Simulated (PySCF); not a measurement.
# FCI/STO-3G run of H2CO (formaldehyde)

Aim: the vertical ionisation energy of H2CO (formaldehyde) at FCI/STO-3G, from 2 runs. 

Program for the calculation: PySCF 2.14.0.

13 further runs of the same task are left out: 2 that didn't finish, 11 set aside as unsound or not needed.

**The experiment to reproduce.**

NIST CCCBDB quotes, for the gas: vertical ionisation energy 10.88 eV.

The runs below are set against these values where they give the same quantity.

## (1) The molecule

The species is H2CO (4 atoms), meant as a singlet with charge 0. As SMILES, `C=O`. Geometry: relaxed at PBE0-D4/def2-TZVP.

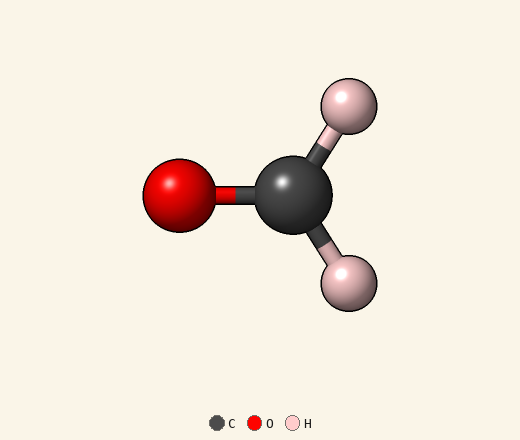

Viewed from a chosen angle; carbon dark grey, oxygen red, hydrogen pink.

## (2) A single-point energy at FCI/STO-3G

The input, run.py:

```python
# C=O
from pyscf import gto, scf, mcscf

system = gto.Mole()
system.atom = 'C -0.002800 -0.002200 -0.003300; O 0.692000 0.544400 0.801300; H -0.544800 0.559700 -0.790500; H -0.144300 -1.101900 -0.007500'
system.basis = 'sto-3g'
system.verbose = 4
system.max_memory = 1860
system.build()

mf = scf.RHF(system)
mf.conv_tol = 1e-10
mf.kernel()
if not mf.converged:
    mf = mf.newton().run(mf.mo_coeff, mf.mo_occ)

cas = mcscf.CASCI(mf, mf.mo_coeff.shape[-1] - 2, (system.nelec[0] - 2, system.nelec[1] - 2))  # full CI above the frozen core
cas.fix_spin_(ss=0.0)
cas.kernel()
e_tot = cas.e_tot
print('Final energy', e_tot)
```

Command:

```console
OMP_NUM_THREADS=1 python run.py
```

Output:

```text
PySCF version 2.14.0

[INPUT] num. atoms = 4
[INPUT] num. electrons = 16
[INPUT] charge = 0
[INPUT] spin (= nelec alpha-beta = 2S) = 0
[INPUT] symmetry False subgroup None
[INPUT] Mole.unit = angstrom
[INPUT] Symbol           X                Y                Z      unit          X                Y                Z       unit  Magmom
[INPUT]  1 C     -0.002800000000  -0.002200000000  -0.003300000000 AA   -0.005291233149  -0.004157397474  -0.006236096211 Bohr   0.0
[INPUT]  2 O      0.692000000000   0.544400000000   0.801300000000 AA    1.307690478199   1.028766902213   1.514237543614 Bohr   0.0
[INPUT]  3 H     -0.544800000000   0.559700000000  -0.790500000000 AA   -1.029522792663   1.057679711919  -1.493828501469 Bohr   0.0
[INPUT]  4 H     -0.144300000000  -1.101900000000  -0.007500000000 AA   -0.272687479775  -2.082289216658  -0.014172945934 Bohr   0.0

nuclear repulsion = 31.4580732013033
number of shells = 8
number of NR pGTOs = 36
number of NR cGTOs = 12
basis = sto-3g
ecp = {}

******** <class 'pyscf.scf.hf.RHF'> ********
method = RHF
initial guess = minao
damping factor = 0
level_shift factor = 0
DIIS = <class 'pyscf.scf.diis.CDIIS'>
diis_start_cycle = 1
diis_space = 8
diis_damp = 0
SCF conv_tol = 1e-10
SCF conv_tol_grad = None
SCF max_cycles = 50
direct_scf = True
direct_scf_tol = 1e-13
Set gradient conv threshold to 1e-05
Initial guess from minao.
init E= -112.526489941833
  HOMO = -0.249101249747895  LUMO = 0.113622384947213  gap/eV = 9.87021
cycle= 1 E= -112.209443831448  delta_E= 0.317  |g|= 0.619  |ddm|= 2.48
  HOMO = -0.191466310624258  LUMO = 0.285542840253849  gap/eV = 12.98008
cycle= 2 E= -112.297861226773  delta_E= -0.0884  |g|= 0.465  |ddm|= 1.21
  HOMO = -0.327562639945026  LUMO = 0.28054856318153  gap/eV = 16.54755
cycle= 3 E= -112.351363247229  delta_E= -0.0535  |g|= 0.0501  |ddm|= 0.481
  HOMO = -0.348063187191147  LUMO = 0.294530524984435  gap/eV = 17.48587
cycle= 4 E= -112.353009453756  delta_E= -0.00165  |g|= 0.0148  |ddm|= 0.123
  HOMO = -0.350923165404532  LUMO = 0.288383654485353  gap/eV = 17.39642
cycle= 5 E= -112.353171444427  delta_E= -0.000162  |g|= 0.00362  |ddm|= 0.043
  HOMO = -0.352005479691099  LUMO = 0.290299089300348  gap/eV = 17.47800
cycle= 6 E= -112.353177447408  delta_E= -6e-06  |g|= 0.000654  |ddm|= 0.00813
  HOMO = -0.352191568708616  LUMO = 0.29052549925704  gap/eV = 17.48922
cycle= 7 E= -112.353177640261  delta_E= -1.93e-07  |g|= 6.15e-05  |ddm|= 0.00178
  HOMO = -0.352142627191872  LUMO = 0.290512493860942  gap/eV = 17.48754
cycle= 8 E= -112.35317764169  delta_E= -1.43e-09  |g|= 3.5e-06  |ddm|= 0.000119
  HOMO = -0.35214232095609  LUMO = 0.2905119979208  gap/eV = 17.48751
cycle= 9 E= -112.353177641695  delta_E= -4.6e-12  |g|= 3.57e-07  |ddm|= 7.29e-06
  HOMO = -0.352142530485694  LUMO = 0.29051215218538  gap/eV = 17.48752
Extra cycle  E= -112.353177641695  delta_E= -1.14e-13  |g|= 1.36e-07  |ddm|= 6.41e-07
converged SCF energy = -112.353177641695

******** <class 'pyscf.mcscf.casci.CASCI'> ********
CAS (6e+6e, 10o), ncore = 2, nvir = 0
natorb = False
canonicalization = True
sorting_mo_energy = False
******** <class 'pyscf.fci.addons.SpinPenaltyFCISolver'> ********
max. cycles = 200
conv_tol = 1e-08
davidson only = True
linear dependence = 1e-12
level shift = 0.001
max iter space = 12
nroots = 1
pspace_size = 400
spin = None
Density matrix diagonal elements [1.99209478 1.98202481 1.98306406 1.9813251  1.89931051 1.98164703
 0.10437159 0.02728758 0.02722596 0.02164859]
CASCI converged
CASCI E = -112.495260670134  E(CI) = -39.9317971565198  S^2 = 0.0000000
Final energy -112.49526067013409
```

It took 0.92 s on 1 thread of Intel Xeon Platinum 8488C (Sapphire Rapids), shared host; peak memory 0.12 GiB.

## (3) The doublet cation at the same level

The input, run.py:

```python
from pyscf import gto, mcscf

mol = gto.M(
    atom='C -0.002800 -0.002200 -0.003300; O 0.692000 0.544400 0.801300; H -0.544800 0.559700 -0.790500; H -0.144300 -1.101900 -0.007500',
    spin=1,
    max_memory=1860,
    charge=1,
    basis='sto-3g',
    verbose=3,
)

mf = mol.ROHF()
mf.conv_tol = 1e-10
mf.kernel()
if not mf.converged:
    mf = mf.newton().run(mf.mo_coeff, mf.mo_occ)

cas = mcscf.CASCI(mf, mf.mo_coeff.shape[-1] - 2, (mol.nelec[0] - 2, mol.nelec[1] - 2))  # full CI above the frozen core
cas.fix_spin_(ss=0.75)
cas.kernel()
energy = cas.e_tot
print('Final energy', energy)
```

Command:

```console
OMP_NUM_THREADS=1 python run.py
```

Output:

```text
converged SCF energy = -112.075052013509
CASCI E = -112.204817881493  E(CI) = -39.6405737370905  S^2 = 0.7500000
Final energy -112.20481788149347
```

It took 0.99 s on 1 thread of Intel Xeon Platinum 8488C (Sapphire Rapids), shared host; peak memory 0.13 GiB.

## (4) Summary of results

Level: FCI/STO-3G, 2 core orbitals frozen.

| quantity | value |
| --- | --- |
| singlet H2CO: total energy | -112.49526 Eh |
| singlet H2CO: dipole moment (Hartree–Fock density) | 1.50 D |
| singlet H2CO: HOMO energy (Hartree–Fock orbitals) | -9.58 eV |
| singlet H2CO: LUMO energy (Hartree–Fock orbitals) | 7.91 eV |
| singlet H2CO: HOMO–LUMO gap (Hartree–Fock orbitals) | 17.49 eV |
| singlet H2CO: correlation energy (2 core orbitals frozen) | -142.1 mEh |
| doublet cation: total energy | -112.20482 Eh |
| doublet cation: correlation energy (2 core orbitals frozen) | -129.8 mEh |
| vertical ionisation energy (to the doublet cation) | 7.903 eV |

What this shows: Removing an electron at fixed nuclei costs 7.90 eV (182 kcal/mol). The measured vertical value is 10.88 eV (NIST CCCBDB): this level is 2.98 eV (27 %) too low. In a minimal basis such a difference can be off by several eV, whatever the method. Mulliken charges (singlet H2CO) of the mean-field density run from -0.20 on O2 to +0.09 on C1.
